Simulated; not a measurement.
# C_Si (site 2) in SiC (P6_3mc), charge +1

One charge state (+1) of a antisite in SiC (P6_3mc), run in a cell of 108 host atoms with 1 Si taken out and 1 C put in.

Program: an electronic-structure code. Level of theory: plane-wave PAW DFT, r2SCAN; relaxation and single points of a defect supercell at fixed charge in a uniform background. Results are calculated unless marked as measured.

**1. The structure**

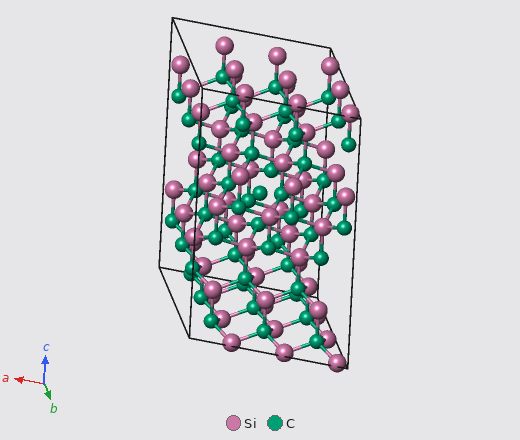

The starting structure, seen from a free direction (silicon pink, carbon teal). Some periodic images of atoms are drawn too.

The cell holds 108 atoms: 53 Si and 55 C. Its edges and angles: a = 9.236 Å, b = 9.236 Å, c = 15.108 Å, α = 90.0°, β = 90.0°, γ = 120.0°. It derives from SiC (space group P6_3mc). Nearest the centre at fractional (0.556, 0.444, 0.667): C51 at 0.00 Å, C45 at 1.88 Å, C93 at 1.88 Å, C57 at 1.88 Å, C59 at 1.89 Å, Si15 at 3.08 Å, Si39 at 3.08 Å, Si3 at 3.08 Å. The cell carries charge +1.

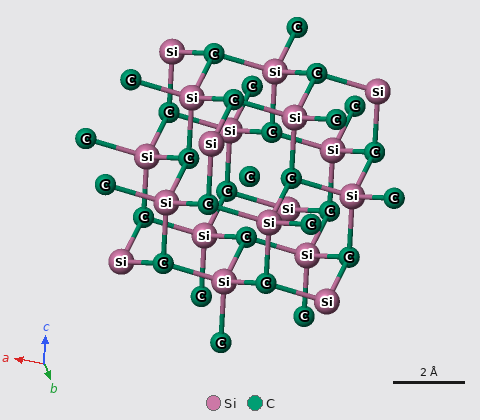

The atoms within 5 Å of the centre.

The host's dielectric constants go in as inputs: (7.09, 7.09, 7.35) for the electrons alone, (10.43, 10.43, 10.95) with the ions, computed on the host (DFPT, PBEsol, on the r2SCAN cell), and a cell off the functional's own equilibrium shifts the ionic part.

The cell's shortest repeat is 9.2 Å.

Spin is on, and the cell's moment is fixed at 1 μB.

**2. Relaxing the atoms, r2SCAN**

Each atom starts 0.05 Å or so off its site in a random direction: a symmetric start keeps its symmetry, and would miss off-centre moves and Jahn–Teller distortions. Forces are taken at one point at (¼, ¼, ¼). The cell holds 1 electron fewer than the neutral one, with a uniform background that keeps it neutral on the whole. The electron count is odd, so at least one spin is unpaired; this run locks the moment at 1 μB.

qp1_M1.relax/input.yaml

```yaml
crystal:
  lattice:
    - [9.23599493, 0.0, 0.0]
    - [-4.61799746, 7.99860624, 0.0]
    - [0.0, 0.0, 15.1078644]
  atoms:
    - { symbol: Si, position: [0.11111111, 0.22222222, 0.8329854] }
    - { symbol: Si, position: [0.22222222, 0.11111111, 0.3329854] }
    - { symbol: Si, position: [0.22222222, 0.11111111, 0.66650102] }
[... 5 atom lines left out ...]
    - { symbol: C, position: [0.11111111, 0.22222222, 0.70799668] }
[... 1 atom line left out ...]
    - { symbol: C, position: [0.22222222, 0.11111111, 0.54152848] }
[... 3 atom lines left out ...]
    - { symbol: Si, position: [0.22222222, 0.44444444, 0.66650102] }
[... 5 atom lines left out ...]
    - { symbol: C, position: [0.11111111, 0.55555556, 0.70799668] }
[... 1 atom line left out ...]
    - { symbol: C, position: [0.22222222, 0.44444444, 0.54152848] }
[... 5 atom lines left out ...]
    - { symbol: Si, position: [0.0, 0.66666667, 0.49972248] }
[... 1 atom line left out ...]
    - { symbol: C, position: [0.0, 0.66666667, 0.87436694] }
[... 1 atom line left out ...]
    - { symbol: C, position: [0.11111111, 0.88888889, 0.70799668] }
[... 3 atom lines left out ...]
    - { symbol: Si, position: [0.44444444, 0.22222222, 0.8329854] }
[... 1 atom line left out ...]
    - { symbol: Si, position: [0.55555556, 0.11111111, 0.66650102] }
[... 1 atom line left out ...]
    - { symbol: Si, position: [0.33333333, 0.0, 0.49972248] }
[... 1 atom line left out ...]
    - { symbol: C, position: [0.33333333, 0.0, 0.87436694] }
[... 1 atom line left out ...]
    - { symbol: C, position: [0.44444444, 0.22222222, 0.70799668] }
[... 1 atom line left out ...]
    - { symbol: C, position: [0.55555556, 0.11111111, 0.54152848] }
[... 1 atom line left out ...]
    - { symbol: Si, position: [0.44444444, 0.55555556, 0.8329854] }
    - { symbol: Si, position: [0.55555556, 0.44444444, 0.3329854] }
    - { symbol: C, position: [0.55555556, 0.44444444, 0.66650102] }
[... 1 atom line left out ...]
    - { symbol: Si, position: [0.33333333, 0.33333333, 0.49972248] }
[... 1 atom line left out ...]
    - { symbol: C, position: [0.33333333, 0.33333333, 0.87436694] }
    - { symbol: C, position: [0.33333333, 0.33333333, 0.37436694] }
    - { symbol: C, position: [0.44444444, 0.55555556, 0.70799668] }
[... 1 atom line left out ...]
    - { symbol: C, position: [0.55555556, 0.44444444, 0.54152848] }
[... 3 atom lines left out ...]
    - { symbol: Si, position: [0.55555556, 0.77777778, 0.66650102] }
[... 1 atom line left out ...]
    - { symbol: Si, position: [0.33333333, 0.66666667, 0.49972248] }
[... 1 atom line left out ...]
    - { symbol: C, position: [0.33333333, 0.66666667, 0.87436694] }
[... 1 atom line left out ...]
    - { symbol: C, position: [0.44444444, 0.88888889, 0.70799668] }
[... 1 atom line left out ...]
    - { symbol: C, position: [0.55555556, 0.77777778, 0.54152848] }
[... 1 atom line left out ...]
    - { symbol: Si, position: [0.77777778, 0.22222222, 0.8329854] }
[... 7 atom lines left out ...]
    - { symbol: C, position: [0.77777778, 0.22222222, 0.70799668] }
[... 3 atom lines left out ...]
    - { symbol: Si, position: [0.77777778, 0.55555556, 0.8329854] }
[... 1 atom line left out ...]
    - { symbol: Si, position: [0.88888889, 0.44444444, 0.66650102] }
[... 1 atom line left out ...]
    - { symbol: Si, position: [0.66666667, 0.33333333, 0.49972248] }
[... 1 atom line left out ...]
    - { symbol: C, position: [0.66666667, 0.33333333, 0.87436694] }
    - { symbol: C, position: [0.66666667, 0.33333333, 0.37436694] }
    - { symbol: C, position: [0.77777778, 0.55555556, 0.70799668] }
[... 1 atom line left out ...]
    - { symbol: C, position: [0.88888889, 0.44444444, 0.54152848] }
[... 1 atom line left out ...]
    - { symbol: Si, position: [0.77777778, 0.88888889, 0.8329854] }
[... 1 atom line left out ...]
    - { symbol: Si, position: [0.88888889, 0.77777778, 0.66650102] }
[... 1 atom line left out ...]
    - { symbol: Si, position: [0.66666667, 0.66666667, 0.49972248] }
[... 1 atom line left out ...]
    - { symbol: C, position: [0.66666667, 0.66666667, 0.87436694] }
    - { symbol: C, position: [0.66666667, 0.66666667, 0.37436694] }
    - { symbol: C, position: [0.77777778, 0.88888889, 0.70799668] }
[... 1 atom line left out ...]
    - { symbol: C, position: [0.88888889, 0.77777778, 0.54152848] }
    - { symbol: C, position: [0.77777778, 0.88888889, 0.04152848] }
  host:
    repeats: [3, 3, 1]
    atoms:
      - { symbol: Si, position: [0.33333333, 0.66666667, 0.8329854] }
      - { symbol: Si, position: [0.66666667, 0.33333333, 0.3329854] }
      # ... 10 more atoms of the perfect host
total_charge: 1
basis:
  ecutwfc: 500
  xc_grid: 2
hamiltonian:
  xc: r2scan
  pseudopotentials: { kind: paw, paw: { folder: soft_1 } }
kpoints:
  mp_grid: { grid: [1, 1, 1], shift: [0.25, 0.25, 0.25] }
magnetization:
  spin_polarized: true
  initial_magnetization: 1
  spin_locking: { lock_magnetization: hard }
scf:
  occupations: { method: fixed }
  max_iter: 100
output:
  forces: true
  charged_corrections:
    epsilon: [7.09, 7.09, 7.35]
    static_epsilon: [10.43, 10.43, 10.95]
    defect_position: [0.555556, 0.444444, 0.666501]
relax:
  f_tol: 0.02
  max_steps: 80
  random_displacement: { amplitude: 0.05, seed: 8783 }
checkpoint:
  write: "../qp1_M1.relax.run"
  compress: false
  write_wavefunctions: true
  write_every: 100000
```

Started as:

```bash
$ dft run input.yaml --threads 8 --pin off --max-ram 15073MiB --backend cpu --events-out ev --progress --plain --runs-dir out
```

Numbers of over 12 decimals in the logs are rounded to 6 here.

The program printed:

```text
[... repeated set-up lines and file paths are left out, and long positions are rounded to six places ...]
Warning: This run holds its total moment fixed (magnetization.spin_locking.lock_magnetization: hard) and mixes its density by anderson or broyden (scf.mixing.algorithm, typed or taken by auto). [...]
Engine: dft, aarch64-unknown-linux-gnu
Pseudopotentials: kind: paw
Pseudopotential: Si, paw, valence charge 4, recommended cutoff 500 eV (meta_gga), soft_1/Si.paw
Pseudopotential: C, paw, valence charge 4, recommended cutoff 500 eV (meta_gga), soft_1/C.paw
Functional definition: r2SCAN
  parameter k0 = 0.174
  parameter k1 = 0.065
  parameter a1 = 4.9479
  exchange = r2scan_x(k0 = k0, k1 = k1, a1 = a1)
  correlation = r2scan_c
Crystal: 108 atoms, lattice volume = 1116.095 Å³
Basis set: ecut = 500 eV, 28399 PW (Γ), exchange–correlation on 144×144×240 points (8 copies of the dense FFT grid, shifted against one another)
Bands: 324, of which v1, the nominal top of the filled ones, is band 216 counted from 1 (215 counted from 0)
Symmetry: 1 space group operations
k-points: 1
Non-local potential: Si, projectors of the file, l = 0: 2, l = 1: 2, l = 2: 1
Non-local potential: C, projectors of the file, l = 0: 2, l = 1: 2, l = 2: 1
PAW form: soft (Blöchl's): semilocal exchange-correlation on the pseudo side does not see the compensation charge
PAW frozen core: Si, regenerated for the run's functional (the file was generated under x = pbe(κ = 0.804, μ = 0.219515), c = pbe(β = 0.066725))
PAW frozen core: C, regenerated for the run's functional (the file was generated under x = pbe(κ = 0.804, μ = 0.219515), c = pbe(β = 0.066725))
PAW one-centre angular grid: Si, 302 points (default); XC on 160 Gauss nodes
PAW one-centre angular grid: C, 302 points (default); XC on 219 of its mesh's 2255 points in the sphere
Initial density: superposition of atomic densities (chi_scale 0.1, normalization cell)
Starting moments: Σ|m| = 1 μB on 108 of 108 sites
Initial wavefunctions: pseudopotential atomic-orbital guess
Functional: x = r2scan, c = r2scan; τ floored in thin density (d = 2e-4 eV/Å³)
SCF iter   1: F=—  HF=-47821.265724 eV  |F-HF|=—  |Δ(HF+E_count)|=         —  Δρ=7.21e-2 (↑7.21e-2 ↓7.15e-2)  dr2=2.85e2  dr2_τ=7.31e0  dr2_m=2.70e-2  M=1.000 μB ∫|m|=1.005 μB  β_m=1.20  ethr=3.10e-3  ⟨swp⟩=5.0  Hψ=2218  notcnv=0  defer=210
preconditioner: auto → Resta (q_TF=auto, 2.328 Å⁻¹)  ε∞=3.9  [insulator: Δε(μ)=0.128 eV  Ē_g=13.652 eV  n_scr=244 (ndim 8)  ℏωp=23.1 eV  f_vac=0.000  ε∞_Penn≈3.9]
spin=Collinear: Resta preconditioning applied to the charge; magnetization (m = ρ↑ − ρ↓) channel mixes plain (no charge-response kernel on spin).
SCF iter   2: F=—  HF=-47765.039304 eV  |F-HF|=—  |Δ(HF+E_count)|=    5.62e1  Δρ=4.17e-2 (↑4.17e-2 ↓4.14e-2)  dr2=9.15e1  dr2_τ=3.99e-1  dr2_m=9.29e-3  M=1.000 μB ∫|m|=1.170 μB  β_m=1.20  ethr=3.10e-3  ⟨swp⟩=3.0  Hψ=1113  notcnv=0  defer=210  κ⁻¹=1.0e0(r=1)
SCF iter   3: F=—  HF=-47748.332470 eV  |F-HF|=—  |Δ(HF+E_count)|=    1.67e1  Δρ=1.61e-2 (↑1.61e-2 ↓1.61e-2)  dr2=8.50e0  dr2_τ=3.60e-2  dr2_m=4.92e-3  M=1.000 μB ∫|m|=1.274 μB  β_m=1.20  ethr=3.10e-3  ⟨swp⟩=3.0  Hψ=1107  notcnv=0  defer=210  κ⁻¹=6.3e-2(r=2)
SCF iter   4: F=—  HF=-47749.024586 eV  |F-HF|=—  |Δ(HF+E_count)|=   6.92e-1  Δρ=1.03e-2 (↑1.03e-2 ↓1.03e-2)  dr2=2.75e0  dr2_τ=1.51e-2  dr2_m=4.99e-4  M=1.000 μB ∫|m|=1.222 μB  β_m=1.20  ethr=1.97e-3  ⟨swp⟩=3.0  Hψ=848  notcnv=0  defer=212  κ⁻¹=5.8e-3(r=3)
SCF iter   5: F=—  HF=-47749.452034 eV  |F-HF|=—  |Δ(HF+E_count)|=   4.27e-1  Δρ=2.94e-3 (↑2.91e-3 ↓2.94e-3)  dr2=2.86e-1  dr2_τ=1.98e-3  dr2_m=3.43e-4  M=1.000 μB ∫|m|=1.185 μB  β_m=1.20  ethr=6.39e-4  ⟨swp⟩=2.0  Hψ=449  notcnv=0  defer=212  κ⁻¹=6.5e-4(r=4)
SCF iter   6: F=—  HF=-47749.496007 eV  |F-HF|=—  |Δ(HF+E_count)|=   4.40e-2  Δρ=7.60e-4 (↑7.60e-4 ↓7.29e-4)  dr2=1.90e-2  dr2_τ=1.30e-4  dr2_m=6.32e-4  M=1.000 μB ∫|m|=1.195 μB  β_m=1.20  ethr=6.63e-5  ⟨swp⟩=2.0  Hψ=771  notcnv=0  defer=213  κ⁻¹=8.4e-5(r=5)
SCF iter   7: F=—  HF=-47749.499149 eV  |F-HF|=—  |Δ(HF+E_count)|=   3.14e-3  Δρ=5.41e-4 (↑5.37e-4 ↓5.41e-4)  dr2=8.37e-3  dr2_τ=5.52e-5  dr2_m=2.30e-5  M=1.000 μB ∫|m|=1.195 μB  β_m=1.20  ethr=4.40e-6  ⟨swp⟩=2.0  Hψ=811  notcnv=0  defer=213  κ⁻¹=1.7e-5(r=6)
SCF iter   8: F=—  HF=-47749.500570 eV  |F-HF|=—  |Δ(HF+E_count)|=   1.42e-3  Δρ=2.54e-4 (↑2.36e-4 ↓2.54e-4)  dr2=1.83e-3  dr2_τ=1.91e-5  dr2_m=4.67e-5  M=1.000 μB ∫|m|=1.193 μB  β_m=1.20  ethr=1.94e-6  ⟨swp⟩=3.0  Hψ=1083  notcnv=0  defer=213  κ⁻¹=3.2e-6(r=7)
SCF iter   9: F=—  HF=-47749.500953 eV  |F-HF|=—  |Δ(HF+E_count)|=   3.83e-4  Δρ=1.50e-4 (↑1.50e-4 ↓1.50e-4)  dr2=5.97e-4  dr2_τ=3.93e-6  dr2_m=1.63e-6  M=1.000 μB ∫|m|=1.193 μB  β_m=1.20  ethr=4.24e-7  ⟨swp⟩=3.0  Hψ=856  notcnv=0  defer=213  κ⁻¹=2.0e-6(r=8)
SCF iter  10: F=—  HF=-47749.501244 eV  |F-HF|=—  |Δ(HF+E_count)|=   2.91e-4  Δρ=3.53e-5 (↑2.93e-5 ↓3.53e-5)  dr2=4.94e-5  dr2_τ=4.57e-7  dr2_m=2.59e-6  M=1.000 μB ∫|m|=1.192 μB  β_m=1.20  ethr=1.39e-7  ⟨swp⟩=2.0  Hψ=821  notcnv=0  defer=213  κ⁻¹=3.2e-7(r=8)
[...]
relax step   6: F+E_penalty+E_count = -47753.96510685 eV  Δ(F+E_penalty+E_count) = -6.280e-5 eV  max|allowed force component| = 6.158e-3 eV/Å  Δτ_max = 0.0014 Å  (6 SCF iters, accepted)
NSCF: frozen V_eff on 1 k-points
the band table was solved once a step of the walk had ended and its energy, with any forces and stress, was formed, with the checks that follow a solve (3442 applications of the Hamiltonian). They found nothing against the state; [...]
iter 1 solved again at ethr=4.59e-12 eV; its pass at ethr=3.10e-3 eV (dr2=1.98e-8 eV) is discarded
SCF iter   1: F=—  HF=-47753.965107 eV  |F-HF|=—  |Δ(HF+E_count)|=         —  Δρ=7.98e-7 (↑7.93e-7 ↓7.98e-7)  dr2=1.98e-8  dr2_τ=9.26e-11  dr2_m=6.55e-11  M=1.000 μB ∫|m|=1.201 μB  β_m=1.20  ethr=4.59e-12  ⟨swp⟩=1.0  Hψ=1800  notcnv=0
SCF iter   2: F=-47753.965107 eV  HF=-47753.965107 eV  |F-HF|=2.95e-9  |Δ(HF+E_count)|=   2.64e-9  Δρ=5.97e-7 (↑5.94e-7 ↓5.97e-7)  dr2=1.06e-8  dr2_τ=4.72e-11  dr2_m=4.57e-12  M=1.000 μB ∫|m|=1.201 μB  ethr=4.59e-12  ⟨swp⟩=2.0  Hψ=1087  notcnv=0
SCF 7 converged in 2 iterations: F = -47753.965107 eV  dr2 = 1.06e-8
NSCF: frozen V_eff on 1 k-points
the band table was solved once a step of the walk had ended and its energy, with any forces and stress, was formed, with the checks that follow a solve (2076 applications of the Hamiltonian). They found nothing against the state; [...]
SCF converged after 2 iterations
Stability not checked: this state was not tested for a lower state beside it, because the mixer in use, unlike msr1, does not test its closes by its own steps (another_mixer; see scf.mixing.algorithm and scf.lower_state_search)
Magnetization: 1.0000 μB (216.0000 up, 215.0000 down)
Absolute magnetization: 1.2056 μB (∫|ρ↑−ρ↓|, with the PAW one-centre terms)
Spin contamination: 0.0007 ħ² per cell (⟨S²⟩ above its minimum at these occupations)
Per-site moments (μB) at R_I (Å): [(0.000284852, 0.775829), (0.000455992, 0.775267), (0.000522253, 0.774977), [... 105 left out ...]
Free energy (F): -47753.965107 eV
Harris-Foulkes:  -47753.965107 eV  (|F-HF|=2.95e-9)
Internal energy: -47753.965107 eV  (E = F + TS)
E sigma→0 (E₀):  -47753.965107 eV
Fermi energy:    9.044933 (↑ 9.044933, ↓ 8.945483) eV
--- Per-component energies (eV) ---
  E_band       = 1320.808842
  E_kinetic    = 7200.255440
  E_local      = -5222.893316  (includes V_loc(G=0)·N_el)
  E_nonlocal   = 2374.769800
  E_hartree    = 1760.565533
  E_xc         = -5448.174483
  E_vxc        = -6342.272124  (∫ρ·V_xc dr)
  E_paw        = -33053.346241  (= ΣΔE_a)
  E_vpaw       = -506.150321  (= ΣTr[D̂ρ^β])
  E_aug_tail   = 0.000793  (compensation charges beyond the density's cutoff)
  E_vtau       = 295.967265  (kinetic-family band-sum trace: ∫τ·v_τ [+ j·A + Jᵃ·Aᵃ] dr)
  E_ewald      = -15359.729113
  E_core_change = -5.413518  (= ΣΔE_core)
  E_smearing   = -0.000000  (= −TS)
  E_closure    = 0.000000  (closes the sum)
  E_deformation_potential = 17.965725  (in the stress; not in F)
  Σ components = -47753.965107   (vs F -47753.965107, Δ=0.00e0)
--- Forces (eV/Å), atoms counted from 1 ---
  atom   1  Si     0.00001459    -0.00052061    -0.00145746
  atom   2  Si    -0.00012455    -0.00041337    -0.00128814
  atom   3  Si    -0.00165648    -0.00091473    -0.00233938
  [... 11 atoms left out ...]
  atom  15  Si     0.00359547    -0.00022958    -0.00081449
  [... 23 atoms left out ...]
  atom  39  Si     0.00206475    -0.00239607    -0.00041508
  [... 5 atoms left out ...]
  atom  45  C      0.00159395     0.00615432    -0.00187732
  [... 5 atoms left out ...]
  atom  51  C      0.00073496    -0.00321418     0.00154845
  [... 5 atoms left out ...]
  atom  57  C     -0.00531592     0.00327612     0.00136743
  [... 1 atom left out ...]
  atom  59  C     -0.00047268     0.00130454    -0.00286527
  [... 3 atoms left out ...]
  atom  63  Si     0.00227184    -0.00305305    -0.00036010
  [... 29 atoms left out ...]
  atom  93  C     -0.00221696    -0.00168875    -0.00128604
  [... 5 atoms left out ...]
  atom  99  Si    -0.00137051    -0.00034212    -0.00181005
  [... 9 atoms left out ...]
  max |Σ_I F_I| component: 6.89e-2 eV/Å
--- Charged-cell corrections in eV (Makov–Payne, q = +1.000 e, ε = [10.430, 10.430, 10.950]) ---
  F (periodic)     = -47753.965107  (uncorrected; the corrections below are reported, never added to it)
  E_corr1          = +0.166523  (monopole, q²α_M/2ε̄L, of the cell on which ε is isotropic)
  F Makov-Payne    = -47753.798584  (F + E_corr1; no measured alignment; for a localised charge, not one spread in a band: unchecked)
  no potential alignment in this run, which stands beside a crystal: run the host's input off dft write-host-input, and read the two finished runs by dft place-levels (neither reads a slab, a wire or a sheet, whose cell leaves a vacuum)
--- Band table (eV) ---
  k-point 0 ↑: bands = ["-6.6896", "-6.3392", "-6.1275", "-5.9989", [... 316 left out ...] "17.9772", "17.9899", "18.0378", "18.0671"]
  k-point 0 ↓: bands = ["-6.6711", "-6.3248", "-6.1121", "-5.9839", [... 316 left out ...] "17.9882", "18.0007", "18.0488", "18.0783"]
--- Relaxed structure (6 steps of the walk, 6 accepted, 0 SCFs on fresh bases) ---
  F+E_penalty+E_count = -47753.96510685 eV   max|allowed force component| = 6.158e-3 eV/Å
  atoms:
    - { symbol: Si, position: [0.111690, 0.221092, 0.833174] }
    - { symbol: Si, position: [0.221469, 0.112492, 0.334050] }
    - { symbol: Si, position: [0.224949, 0.115057, 0.666069] }
    [... 11 atoms left out ...]
    - { symbol: Si, position: [0.225039, 0.442696, 0.666119] }
    [... 23 atoms left out ...]
    - { symbol: Si, position: [0.556902, 0.115173, 0.666149] }
    [... 5 atoms left out ...]
    - { symbol: C, position: [0.456122, 0.245032, 0.703714] }
    [... 5 atoms left out ...]
    - { symbol: C, position: [0.555492, 0.443702, 0.666631] }
    [... 5 atoms left out ...]
    - { symbol: C, position: [0.455493, 0.543916, 0.703693] }
    [... 1 atom left out ...]
    - { symbol: C, position: [0.554330, 0.444791, 0.555381] }
    [... 3 atoms left out ...]
    - { symbol: Si, position: [0.556695, 0.774297, 0.666160] }
    [... 29 atoms left out ...]
    - { symbol: C, position: [0.754256, 0.543231, 0.703719] }
    [... 5 atoms left out ...]
    - { symbol: Si, position: [0.884160, 0.774339, 0.666125] }
    [... 9 atoms left out ...]
```

Wall time 4.3 min (8 threads of Arm Neoverse V1, shared host); peak memory 5.3 GiB; 33 min of CPU time.

The steps of the relaxation:

```csv
step,energy less that of the first step (eV),largest force component (eV/Å)
1,0.0000,3.0322
2,-3.3957,1.7176
3,-4.4557,0.1873
4,-4.4625,0.0803
5,-4.4638,0.0277
6,-4.4639,0.0062
```

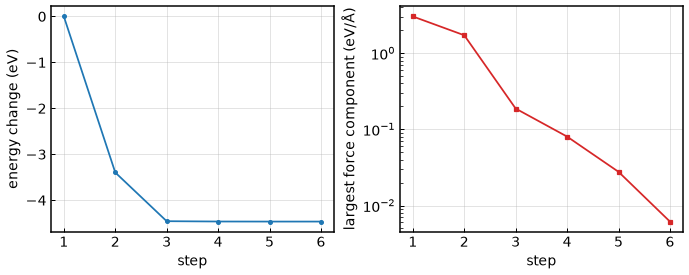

Energy and largest force along the relaxation.

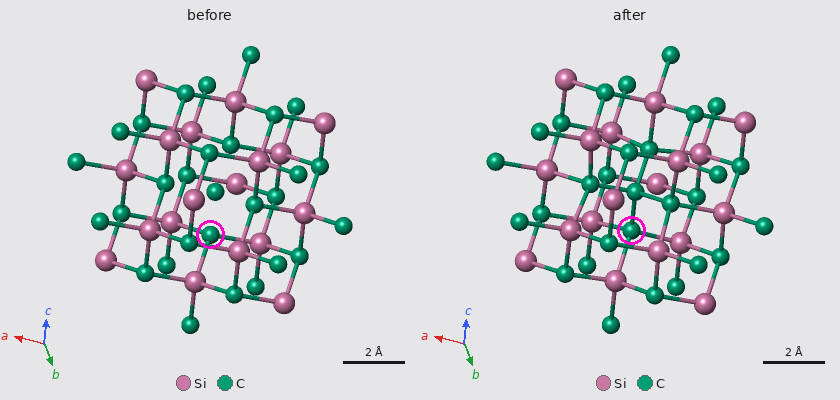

Before and after: the atoms that start within 5 Å of the centre. C59, which moves most, is ringed if it is among them.

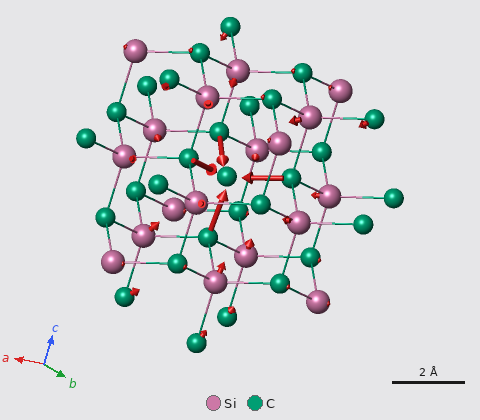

Displacements in the relaxation from the typed sites near the centre, exaggerated, the mean shift taken out; the longest in the cell stands for 0.21 Å.

The atoms that moved most (Å, from the sites as typed, ahead of the random displacement, the mean shift of all atoms taken out):

```csv
atom,dx,dy,dz,length
C59,-0.010,0.004,0.206,0.206
C93,-0.157,-0.097,-0.068,0.197
C45,0.006,0.184,-0.068,0.196
C57,0.159,-0.091,-0.068,0.196
Si49,0.044,-0.024,-0.033,0.060
Si89,-0.026,0.014,0.050,0.058
Si101,-0.011,-0.013,0.052,0.055
Si53,0.005,0.014,0.052,0.054
```

The largest force component ends at 0.0062 eV/Å, within the tolerance of 0.02 eV/Å. The energy fell by 4.46 eV, counted from the randomly displaced start.

Neighbours of C51 at the end:

```csv
atom,distance (Å)
C59,1.681
C45,1.685
C93,1.686
C57,1.696
Si89,3.020
Si49,3.029
Si37,3.034
Si101,3.035
Si85,3.036
Si53,3.036
Si39,3.041
Si87,3.041
Si3,3.044
Si99,3.045
Si15,3.047
Si63,3.048
```

Among the atoms that came to bonding distance: C45–C51 1.68 Å (from 1.88); C57–C51 1.70 Å (from 1.88); C59–C51 1.68 Å (from 1.89).

(Continued in part 2 of 2.)

[Logs are printed without paths, hosts, clocks, repeated set-up lines and the standing remarks that a program may print on its own settings, such as how far it seeks lower states.]

[Hosts, paths, dates, database ids (printed as entryN), source tags and the programs' standing remarks are cut or masked in the printed files.]

[A defect's name tells the site on which it was built; relaxed atoms can leave that site.]

[For some hosts the program warned that the k-mesh of the response run may be too coarse for force constants and the static dielectric constant; such warnings are not shown here.]
